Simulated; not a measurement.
## Charge state +1 of vanadium_Si in SiC (P6_3mc)

How does the lattice of SiC (P6_3mc) respond to vanadium_Si at charge +1, and which states lie at the filling edge? The model is a cell of 108 host atoms with 1 Si taken out and 1 V put in.

Calculated with an electronic-structure code; plane-wave PAW DFT, r2SCAN; relaxation and single points of a defect supercell at fixed charge in a uniform background.

### Step 1. Set-up

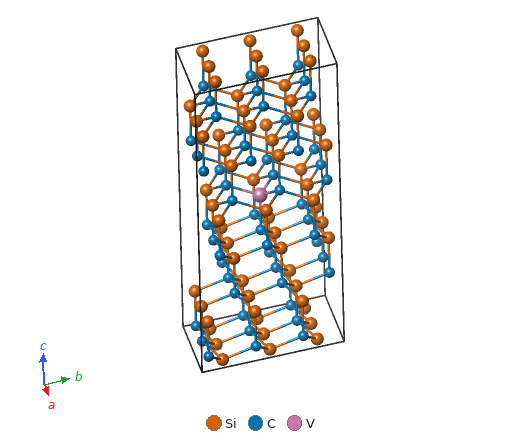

The starting structure, seen slightly off an axis (silicon orange, carbon blue, vanadium pink). Some periodic images of atoms are drawn too.

The cell holds 108 atoms: 53 Si, 54 C and 1 V. Cell: a = 9.236 Å, b = 9.236 Å, c = 15.108 Å, α = 90.0°, β = 90.0°, γ = 120.0°. It derives from SiC (space group P6_3mc). Nearest the centre at fractional (0.667, 0.667, 0.500): V101 at 0.00 Å, C71 at 1.89 Å, C107 at 1.89 Å, C59 at 1.89 Å, C104 at 1.89 Å, Si77 at 3.08 Å, Si53 at 3.08 Å, Si5 at 3.08 Å. The cell carries charge +1.

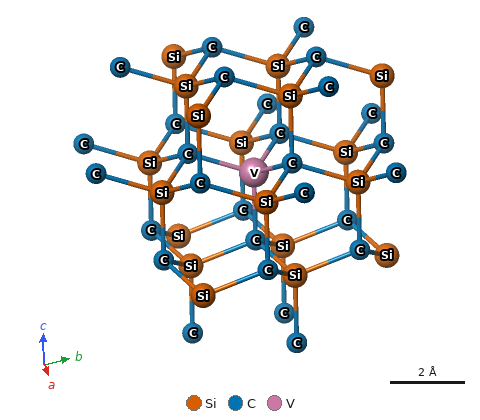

The atoms within 5 Å of the centre.

Known beforehand: the electronic dielectric constant, (7.09, 7.09, 7.35), and the static one, (10.43, 10.43, 10.95), computed on the host (DFPT, PBEsol, on the r2SCAN cell), and a cell off the functional's own equilibrium shifts the ionic part.

The cell's shortest repeat is 9.2 Å.

### Step 2. Relaxation, r2SCAN

Random displacements of about 0.05 Å break the site symmetry at the start, so that the relaxation can reach a distorted minimum if there is one. Forces are taken at one point at (¼, ¼, ¼). The cell holds 1 electron fewer than the neutral one, with a uniform background that keeps it neutral on the whole.

qp1.relax/input.yaml reads:

```yaml
crystal:
  lattice:
    - [9.23599493, 0.0, 0.0]
    - [-4.61799746, 7.99860624, 0.0]
    - [0.0, 0.0, 15.1078644]
  atoms:
    - { symbol: Si, position: [0.11111111, 0.22222222, 0.8329854] }
    - { symbol: Si, position: [0.22222222, 0.11111111, 0.3329854] }
[... 2 atom lines left out ...]
    - { symbol: Si, position: [0.0, 0.0, 0.49972248] }
[... 2 atom lines left out ...]
    - { symbol: C, position: [0.0, 0.0, 0.37436694] }
[... 2 atom lines left out ...]
    - { symbol: C, position: [0.22222222, 0.11111111, 0.54152848] }
[... 2 atom lines left out ...]
    - { symbol: Si, position: [0.22222222, 0.44444444, 0.3329854] }
    - { symbol: Si, position: [0.22222222, 0.44444444, 0.66650102] }
[... 7 atom lines left out ...]
    - { symbol: C, position: [0.22222222, 0.44444444, 0.54152848] }
[... 5 atom lines left out ...]
    - { symbol: Si, position: [0.0, 0.66666667, 0.49972248] }
[... 2 atom lines left out ...]
    - { symbol: C, position: [0.0, 0.66666667, 0.37436694] }
    - { symbol: C, position: [0.11111111, 0.88888889, 0.70799668] }
[... 1 atom line left out ...]
    - { symbol: C, position: [0.22222222, 0.77777778, 0.54152848] }
[... 5 atom lines left out ...]
    - { symbol: Si, position: [0.33333333, 0.0, 0.49972248] }
[... 3 atom lines left out ...]
    - { symbol: C, position: [0.44444444, 0.22222222, 0.70799668] }
[... 1 atom line left out ...]
    - { symbol: C, position: [0.55555556, 0.11111111, 0.54152848] }
[... 2 atom lines left out ...]
    - { symbol: Si, position: [0.55555556, 0.44444444, 0.3329854] }
    - { symbol: Si, position: [0.55555556, 0.44444444, 0.66650102] }
[... 1 atom line left out ...]
    - { symbol: Si, position: [0.33333333, 0.33333333, 0.49972248] }
[... 2 atom lines left out ...]
    - { symbol: C, position: [0.33333333, 0.33333333, 0.37436694] }
    - { symbol: C, position: [0.44444444, 0.55555556, 0.70799668] }
    - { symbol: C, position: [0.55555556, 0.44444444, 0.20799668] }
    - { symbol: C, position: [0.55555556, 0.44444444, 0.54152848] }
[... 2 atom lines left out ...]
    - { symbol: Si, position: [0.55555556, 0.77777778, 0.3329854] }
    - { symbol: Si, position: [0.55555556, 0.77777778, 0.66650102] }
[... 1 atom line left out ...]
    - { symbol: Si, position: [0.33333333, 0.66666667, 0.49972248] }
[... 2 atom lines left out ...]
    - { symbol: C, position: [0.33333333, 0.66666667, 0.37436694] }
    - { symbol: C, position: [0.44444444, 0.88888889, 0.70799668] }
    - { symbol: C, position: [0.55555556, 0.77777778, 0.20799668] }
    - { symbol: C, position: [0.55555556, 0.77777778, 0.54152848] }
[... 2 atom lines left out ...]
    - { symbol: Si, position: [0.88888889, 0.11111111, 0.3329854] }
    - { symbol: Si, position: [0.88888889, 0.11111111, 0.66650102] }
[... 1 atom line left out ...]
    - { symbol: Si, position: [0.66666667, 0.0, 0.49972248] }
[... 2 atom lines left out ...]
    - { symbol: C, position: [0.66666667, 0.0, 0.37436694] }
[... 2 atom lines left out ...]
    - { symbol: C, position: [0.88888889, 0.11111111, 0.54152848] }
[... 2 atom lines left out ...]
    - { symbol: Si, position: [0.88888889, 0.44444444, 0.3329854] }
    - { symbol: Si, position: [0.88888889, 0.44444444, 0.66650102] }
[... 1 atom line left out ...]
    - { symbol: Si, position: [0.66666667, 0.33333333, 0.49972248] }
[... 2 atom lines left out ...]
    - { symbol: C, position: [0.66666667, 0.33333333, 0.37436694] }
    - { symbol: C, position: [0.77777778, 0.55555556, 0.70799668] }
[... 1 atom line left out ...]
    - { symbol: C, position: [0.88888889, 0.44444444, 0.54152848] }
[... 2 atom lines left out ...]
    - { symbol: Si, position: [0.88888889, 0.77777778, 0.3329854] }
    - { symbol: Si, position: [0.88888889, 0.77777778, 0.66650102] }
[... 1 atom line left out ...]
    - { symbol: V, position: [0.66666667, 0.66666667, 0.49972248] }
[... 2 atom lines left out ...]
    - { symbol: C, position: [0.66666667, 0.66666667, 0.37436694] }
    - { symbol: C, position: [0.77777778, 0.88888889, 0.70799668] }
    - { symbol: C, position: [0.88888889, 0.77777778, 0.20799668] }
    - { symbol: C, position: [0.88888889, 0.77777778, 0.54152848] }
    - { symbol: C, position: [0.77777778, 0.88888889, 0.04152848] }
  host:
    repeats: [3, 3, 1]
    atoms:
      - { symbol: Si, position: [0.33333333, 0.66666667, 0.8329854] }
      - { symbol: Si, position: [0.66666667, 0.33333333, 0.3329854] }
      # ... 10 more atoms of the perfect host
total_charge: 1
basis:
  ecutwfc: 500
  xc_grid: 2
hamiltonian:
  xc: r2scan
  pseudopotentials: { kind: paw, paw: { folder: soft_1 } }
kpoints:
  mp_grid: { grid: [1, 1, 1], shift: [0.25, 0.25, 0.25] }
scf:
  occupations: { method: fixed }
  max_iter: 60
output:
  forces: true
  charged_corrections:
    epsilon: [7.09, 7.09, 7.35]
    static_epsilon: [10.43, 10.43, 10.95]
    defect_position: [0.666667, 0.666667, 0.499722]
relax:
  f_tol: 0.02
  max_steps: 80
  random_displacement: { amplitude: 0.05, seed: 4592 }
checkpoint:
  write: "../qp1.relax.run"
  compress: false
  write_wavefunctions: true
  write_every: 100000
```

Command:

```console
dft run input.yaml --threads 4 --pin off --max-ram 15073MiB --backend cpu --events-out ev --progress --plain --runs-dir out
```

Numbers of over 12 decimals in the logs are rounded to 6 here.

The program printed:

```text
[... repeated set-up lines and file paths are left out, and long positions are rounded to six places ...]
Engine: dft, aarch64-unknown-linux-gnu
Pseudopotentials: kind: paw
Pseudopotential: Si, paw, valence charge 4, recommended cutoff 500 eV (meta_gga), soft_1/Si.paw
Pseudopotential: C, paw, valence charge 4, recommended cutoff 500 eV (meta_gga), soft_1/C.paw
Pseudopotential: V, paw, valence charge 13, recommended cutoff 500 eV (meta_gga), soft_1/V.paw
Functional definition: r2SCAN
  parameter k0 = 0.174
  parameter k1 = 0.065
  parameter a1 = 4.9479
  exchange = r2scan_x(k0 = k0, k1 = k1, a1 = a1)
  correlation = r2scan_c
Crystal: 108 atoms, lattice volume = 1116.095 Å³
Basis set: ecut = 500 eV, 28399 PW (Γ), exchange–correlation on 144×144×240 points (8 copies of the dense FFT grid, shifted against one another)
Bands: 328, of which v1, the nominal top of the filled ones, is band 220 counted from 1 (219 counted from 0)
Symmetry: 1 space group operations
k-points: 1
Non-local potential: Si, projectors of the file, l = 0: 2, l = 1: 2, l = 2: 1
Non-local potential: C, projectors of the file, l = 0: 2, l = 1: 2, l = 2: 1
Non-local potential: V, projectors of the file, l = 0: 3, l = 1: 2, l = 2: 3, l = 3: 1
PAW form: soft (Blöchl's): semilocal exchange-correlation on the pseudo side does not see the compensation charge
PAW frozen core: Si, regenerated for the run's functional (the file was generated under x = pbe(κ = 0.804, μ = 0.219515), c = pbe(β = 0.066725))
PAW frozen core: C, regenerated for the run's functional (the file was generated under x = pbe(κ = 0.804, μ = 0.219515), c = pbe(β = 0.066725))
PAW frozen core: V, regenerated for the run's functional (the file was generated under x = pbe(κ = 0.804, μ = 0.219515), c = pbe(β = 0.066725))
PAW one-centre angular grid: Si, 302 points (default); XC on 160 Gauss nodes
PAW one-centre angular grid: C, 302 points (default); XC on 219 of its mesh's 2255 points in the sphere
PAW one-centre angular grid: V, 590 points (default); XC on 160 Gauss nodes
Initial density: superposition of atomic densities (chi_scale 0.1, normalization cell, long waves kept (reshape's long-wave potential 0.25 eV rms))
Initial wavefunctions: pseudopotential atomic-orbital guess
Functional: x = r2scan, c = r2scan; τ floored in thin density (d = 2e-4 eV/Å³)
SCF iter   1: F=—  HF=-50478.637867 eV  |F-HF|=—  |Δ(HF+E_count)|=         —  Δρ=1.33e-1  dr2=2.46e2  dr2_τ=2.75e1  ethr=3.10e-3  ⟨swp⟩=4.0  Hψ=1111  notcnv=0  defer=106
preconditioner: auto → Resta (q_TF=auto, 2.336 Å⁻¹)  ε∞=4.0  [insulator: Δε(μ)=0.979 eV  Ē_g=13.392 eV  n_scr=244 (ndim 8)  ℏωp=23.1 eV  f_vac=0.000  ε∞_Penn≈4.0]
SCF iter   2: F=—  HF=-50416.966224 eV  |F-HF|=—  |Δ(HF+E_count)|=    6.17e1  Δρ=4.97e-2  dr2=2.71e1  dr2_τ=2.78e0  ethr=3.10e-3  ⟨swp⟩=3.0  Hψ=678  notcnv=0  defer=106
SCF iter   3: F=—  HF=-50418.742873 eV  |F-HF|=—  |Δ(HF+E_count)|=    1.78e0  Δρ=2.45e-2  dr2=7.14e0  dr2_τ=2.50e-1  ethr=3.10e-3  ⟨swp⟩=4.0  Hψ=784  notcnv=0  defer=103
SCF iter   4: F=—  HF=-50421.121816 eV  |F-HF|=—  |Δ(HF+E_count)|=    2.38e0  Δρ=5.44e-2  dr2=5.57e1  dr2_τ=1.48e0  ethr=1.62e-3  ⟨swp⟩=4.0  Hψ=796  notcnv=0  defer=106  recentre
SCF iter   5: F=—  HF=-50419.004274 eV  |F-HF|=—  |Δ(HF+E_count)|=    2.12e0  Δρ=1.15e-2  dr2=2.69e0  dr2_τ=6.24e-2  ethr=1.62e-3  ⟨swp⟩=4.0  Hψ=795  notcnv=0  defer=104
SCF iter   6: F=—  HF=-50418.740422 eV  |F-HF|=—  |Δ(HF+E_count)|=   2.64e-1  Δρ=5.54e-3  dr2=6.32e-1  dr2_τ=1.36e-2  ethr=6.11e-4  ⟨swp⟩=3.0  Hψ=235  notcnv=0  defer=106
SCF iter   7: F=—  HF=-50418.687322 eV  |F-HF|=—  |Δ(HF+E_count)|=   5.31e-2  Δρ=1.34e-3  dr2=2.51e-2  dr2_τ=9.43e-4  ethr=1.44e-4  ⟨swp⟩=4.0  Hψ=454  notcnv=0  defer=106
SCF iter   8: F=—  HF=-50418.685534 eV  |F-HF|=—  |Δ(HF+E_count)|=   1.79e-3  Δρ=2.26e-4  dr2=7.15e-4  dr2_τ=6.22e-5  ethr=5.70e-6  ⟨swp⟩=3.0  Hψ=451  notcnv=0  defer=106
SCF iter   9: F=—  HF=-50418.684991 eV  |F-HF|=—  |Δ(HF+E_count)|=   5.43e-4  Δρ=8.02e-5  dr2=1.14e-4  dr2_τ=4.58e-6  ethr=1.63e-7  ⟨swp⟩=2.0  Hψ=425  notcnv=0  defer=106
SCF iter  10: F=-50418.684982 eV  HF=-50418.684986 eV  |F-HF|=4.18e-6  |Δ(HF+E_count)|=   4.88e-6  Δρ=1.89e-5  dr2=7.05e-6  dr2_τ=6.06e-7  ethr=2.27e-9  ⟨swp⟩=3.0  Hψ=1114  notcnv=0
SCF 1 converged in 10 iterations: F = -50418.684982 eV  dr2 = 7.05e-6
  greatest PAW one-centre occupation: 0.999 electrons in one spin orbital (limit 2), on the V atom at site 100 (counted from 0), in its partial waves of l = 0
relax step   1: F+E_penalty+E_count = -50418.68498195 eV  Δ(F+E_penalty+E_count) = +0.000e0 eV  max|allowed force component| = 2.629e0 eV/Å  Δτ_max = 0.0000 Å  (10 SCF iters, dr2 threshold 1.00e-5 eV, accepted)
[... the SCF cycles and remarks between the steps are left out from here to the last step ...]
relax step   2: F+E_penalty+E_count = -50421.61113056 eV  Δ(F+E_penalty+E_count) = -2.926e0 eV  max|allowed force component| = 1.201e0 eV/Å  Δτ_max = 0.0714 Å  (7 SCF iters, dr2 threshold 1.00e-4 eV, accepted)
relax step   3: F+E_penalty+E_count = -50422.49602087 eV  Δ(F+E_penalty+E_count) = -8.849e-1 eV  max|allowed force component| = 1.013e-1 eV/Å  Δτ_max = 0.0424 Å  (6 SCF iters, dr2 threshold 9.02e-5 eV, accepted)
relax step   4: F+E_penalty+E_count = -50422.49522945 eV  Δ(F+E_penalty+E_count) = +7.914e-4 eV  max|allowed force component| = 1.766e-1 eV/Å  Δτ_max = 0.0180 Å  (6 SCF iters, dr2 threshold 6.41e-7 eV, rejected (line search))
SCF iter   1: F=—  HF=-50422.495624 eV  |F-HF|=—  |Δ(HF+E_count)|=         —  Δρ=7.04e-4  dr2=4.40e-3  dr2_τ=1.13e-2  ethr=1.16e-5  ⟨swp⟩=5.0  Hψ=627  notcnv=0  defer=106
SCF iter   2: F=—  HF=-50422.500143 eV  |F-HF|=—  |Δ(HF+E_count)|=   4.52e-3  Δρ=3.86e-4  dr2=1.03e-3  dr2_τ=7.07e-5  ethr=1.00e-6  ⟨swp⟩=2.0  Hψ=558  notcnv=0  defer=106
SCF iter   3: F=—  HF=-50422.500151 eV  |F-HF|=—  |Δ(HF+E_count)|=   8.00e-6  Δρ=1.11e-4  dr2=1.68e-4  dr2_τ=1.09e-5  ethr=2.35e-7  ⟨swp⟩=2.0  Hψ=447  notcnv=0  defer=106
SCF iter   4: F=—  HF=-50422.500223 eV  |F-HF|=—  |Δ(HF+E_count)|=   7.17e-5  Δρ=1.63e-4  dr2=4.60e-4  dr2_τ=1.54e-5  ethr=3.81e-8  ⟨swp⟩=2.0  Hψ=447  notcnv=0  defer=106  recentre
SCF iter   5: F=—  HF=-50422.500177 eV  |F-HF|=—  |Δ(HF+E_count)|=   4.60e-5  Δρ=3.74e-5  dr2=1.66e-5  dr2_τ=3.39e-7  ethr=3.81e-8  ⟨swp⟩=2.0  Hψ=447  notcnv=0  defer=106
SCF iter   6: F=—  HF=-50422.499729 eV  |F-HF|=—  |Δ(HF+E_count)|=   4.48e-4  Δρ=6.28e-6  dr2=4.28e-7  dr2_τ=1.98e-8  ethr=3.78e-9  ⟨swp⟩=2.0  Hψ=437  notcnv=0  defer=103
SCF iter   7: F=-50422.499729 eV  HF=-50422.499729 eV  |F-HF|=4.85e-9  |Δ(HF+E_count)|=   1.11e-7  Δρ=1.28e-6  dr2=1.33e-8  dr2_τ=1.09e-9  ethr=2.27e-11  ⟨swp⟩=4.0  Hψ=934  notcnv=0
SCF 5 converged in 7 iterations: F = -50422.499729 eV  dr2 = 1.33e-8
relax step   5: F+E_penalty+E_count = -50422.49972883 eV  Δ(F+E_penalty+E_count) = -3.708e-3 eV  max|allowed force component| = 1.040e-2 eV/Å  Δτ_max = 0.0069 Å  (7 SCF iters, accepted)
NSCF: frozen V_eff on 1 k-points
the band table was solved once a step of the walk had ended and its energy, with any forces and stress, was formed, with the checks that follow a solve (1765 applications of the Hamiltonian). They found nothing against the state; [...]
iter 1 solved again at ethr=2.99e-12 eV; its pass at ethr=3.10e-3 eV (dr2=1.31e-8 eV) is discarded
SCF iter   1: F=—  HF=-50422.499729 eV  |F-HF|=—  |Δ(HF+E_count)|=         —  Δρ=1.28e-6  dr2=1.33e-8  dr2_τ=1.09e-9  ethr=2.99e-12  ⟨swp⟩=1.0  Hψ=913  notcnv=0
SCF iter   2: F=-50422.499729 eV  HF=-50422.499729 eV  |F-HF|=3.32e-9  |Δ(HF+E_count)|=   6.58e-9  Δρ=9.75e-7  dr2=1.07e-8  dr2_τ=4.72e-10  ethr=2.99e-12  ⟨swp⟩=3.0  Hψ=772  notcnv=0
SCF 6 converged in 2 iterations: F = -50422.499729 eV  dr2 = 1.07e-8
NSCF: frozen V_eff on 1 k-points
the band table was solved once a step of the walk had ended and its energy, with any forces and stress, was formed, with the checks that follow a solve (1056 applications of the Hamiltonian). They found nothing against the state; [...]
SCF converged after 2 iterations
Free energy (F): -50422.499729 eV
Harris-Foulkes:  -50422.499729 eV  (|F-HF|=3.32e-9)
Internal energy: -50422.499729 eV  (E = F + TS)
E sigma→0 (E₀):  -50422.499729 eV
Fermi energy:    9.169962 eV
--- Per-component energies (eV) ---
  E_band       = 1114.474957
  E_kinetic    = 7443.797225
  E_local      = -7085.887579  (includes V_loc(G=0)·N_el)
  E_nonlocal   = 2435.780091
  E_hartree    = 2596.963069
  E_xc         = -5524.157089
  E_vxc        = -6455.465410  (∫ρ·V_xc dr)
  E_paw        = -34088.693988  (= ΣΔE_a)
  E_vpaw       = -721.514325  (= ΣTr[D̂ρ^β])
  E_aug_tail   = 0.001416  (compensation charges beyond the density's cutoff)
  E_vtau       = 303.833074  (kinetic-family band-sum trace: ∫τ·v_τ [+ j·A + Jᵃ·Aᵃ] dr)
  E_ewald      = -16194.648351
  E_core_change = -5.654524  (= ΣΔE_core)
  E_smearing   = -0.000000  (= −TS)
  E_closure    = 0.000000  (closes the sum)
  E_deformation_potential = 18.188914  (in the stress; not in F)
  Σ components = -50422.499729   (vs F -50422.499729, Δ=0.00e0)
--- Forces (eV/Å), atoms counted from 1 ---
  atom   1  Si     0.00237860    -0.00562066    -0.00303421
  atom   2  Si     0.00114285     0.00042363     0.00211312
  [... 2 atoms left out ...]
  atom   5  Si     0.00224868     0.00279014    -0.00073979
  [... 47 atoms left out ...]
  atom  53  Si     0.00127374     0.00031247     0.00314278
  [... 5 atoms left out ...]
  atom  59  C     -0.00691862    -0.00448108     0.00034189
  [... 5 atoms left out ...]
  atom  65  Si     0.00107853    -0.00400934     0.00407169
  [... 5 atoms left out ...]
  atom  71  C     -0.00761752    -0.00126615    -0.00329800
  [... 5 atoms left out ...]
  atom  77  Si     0.00194023     0.00193812     0.00056888
  [... 11 atoms left out ...]
  atom  89  Si     0.00138291    -0.00088265    -0.00044995
  [... 11 atoms left out ...]
  atom 101  V      0.00071656    -0.00539656     0.00326636
  [... 2 atoms left out ...]
  atom 104  C      0.00058226     0.00322025    -0.00803892
  [... 2 atoms left out ...]
  atom 107  C     -0.00311083     0.00367104    -0.00152185
  [... 1 atom left out ...]
  max |Σ_I F_I| component: 6.72e-2 eV/Å
--- Charged-cell corrections in eV (Makov–Payne, q = +1.000 e, ε = [10.430, 10.430, 10.950]) ---
  F (periodic)     = -50422.499729  (uncorrected; the corrections below are reported, never added to it)
  E_corr1          = +0.166523  (monopole, q²α_M/2ε̄L, of the cell on which ε is isotropic)
  F Makov-Payne    = -50422.333206  (F + E_corr1; no measured alignment; for a localised charge, not one spread in a band: unchecked)
  no potential alignment in this run, which stands beside a crystal: run the host's input off dft write-host-input, and read the two finished runs by dft place-levels (neither reads a slab, a wire or a sheet, whose cell leaves a vacuum)
--- Band table (eV) ---
  k-point 0: bands = ["-57.5821", "-30.3786", "-30.3273", "-30.3033", [... 320 left out ...] "18.1328", "18.1437", "18.1665", "18.1805"]
--- Relaxed structure (5 steps of the walk, 4 accepted, 0 SCFs on fresh bases) ---
  F+E_penalty+E_count = -50422.49972883 eV   max|allowed force component| = 1.040e-2 eV/Å
  atoms:
    - { symbol: Si, position: [0.111060, 0.221423, 0.833149] }
    - { symbol: Si, position: [0.221583, 0.110937, 0.332153] }
    [... 2 atoms left out ...]
    - { symbol: Si, position: [0.000534, 0.002218, 0.498997] }
    [... 47 atoms left out ...]
    - { symbol: Si, position: [0.330229, 0.331916, 0.499011] }
    [... 5 atoms left out ...]
    - { symbol: C, position: [0.555192, 0.441674, 0.542360] }
    [... 5 atoms left out ...]
    - { symbol: Si, position: [0.329365, 0.664857, 0.498642] }
    [... 5 atoms left out ...]
    - { symbol: C, position: [0.552414, 0.780150, 0.542155] }
    [... 5 atoms left out ...]
    - { symbol: Si, position: [0.667697, 0.003145, 0.498649] }
    [... 11 atoms left out ...]
    - { symbol: Si, position: [0.668126, 0.332861, 0.498891] }
    [... 11 atoms left out ...]
    - { symbol: V, position: [0.664861, 0.667523, 0.498663] }
    [... 2 atoms left out ...]
    - { symbol: C, position: [0.665493, 0.667265, 0.372604] }
    [... 2 atoms left out ...]
    - { symbol: C, position: [0.890854, 0.777324, 0.542290] }
    [... 1 atom left out ...]
```

Run time: 3.3 min. Hardware: 4 threads of Arm Neoverse V1, shared host; peak memory 3.1 GiB; 13 min of CPU time.

Relaxation path:

```csv
step,energy less that of the first step (eV),largest force component (eV/Å)
1,0.0000,2.6287
2,-2.9261,1.2012
3,-3.8110,0.1013
4,-3.8102,0.1766
5,-3.8147,0.0104
```

Relaxation step 4 was tried and not accepted.

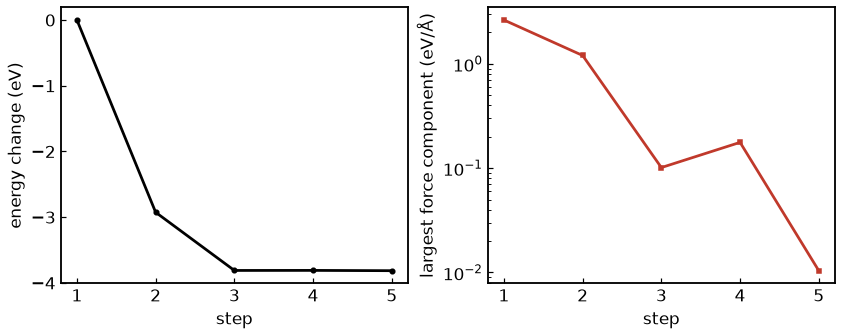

Energy and largest force along the relaxation.

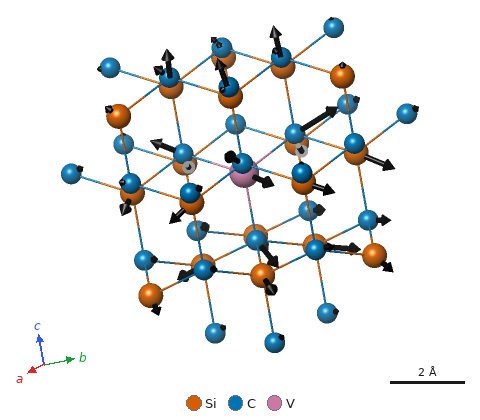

Displacements in the relaxation from the typed sites near the centre, exaggerated, the mean shift taken out; the longest in the cell stands for 0.05 Å.

The atoms that moved most (Å, from the sites as typed, ahead of the random displacement, the mean shift of all atoms taken out):

| atom | dx | dy | dz | length |
| --- | --- | --- | --- | --- |
| C71 | -0.038 | 0.022 | 0.011 | 0.045 |
| Si62 | -0.034 | 0.020 | -0.013 | 0.041 |
| Si65 | -0.026 | -0.011 | -0.015 | 0.032 |
| Si77 | -0.003 | 0.028 | -0.015 | 0.032 |
| Si63 | 0.001 | -0.001 | 0.032 | 0.032 |
| Si51 | 0.004 | 0.004 | 0.029 | 0.030 |
| Si98 | 0.020 | 0.019 | -0.010 | 0.029 |
| Si50 | -0.006 | -0.026 | -0.010 | 0.029 |

The largest force component ends at 0.0104 eV/Å, within the tolerance of 0.02 eV/Å. The energy fell by 3.81 eV, counted from the randomly displaced start.

Neighbours of V101 at the end:

```
atom  distance (Å)
C104         1.904
 C71         1.916
 C59         1.924
C107         1.924
Si65         3.086
Si77         3.087
Si62         3.093
Si53         3.095
 Si5         3.096
Si50         3.101
Si98         3.101
Si89         3.106
Si29         3.107
Si63         3.108
Si99         3.122
Si51         3.123
```

[end of part 1 of 2]

[Logs are printed without paths, hosts, clocks, repeated set-up lines and the standing remarks that a program may print on its own settings, such as how far it seeks lower states.]

[Hosts, paths, dates, database ids (printed as entryN), source tags and the programs' standing remarks are cut or masked in the printed files.]

[A defect's name tells the site on which it was built; relaxed atoms can leave that site.]

[For some hosts the program warned that the k-mesh of the response run may be too coarse for force constants and the static dielectric constant; such warnings are not shown here.]
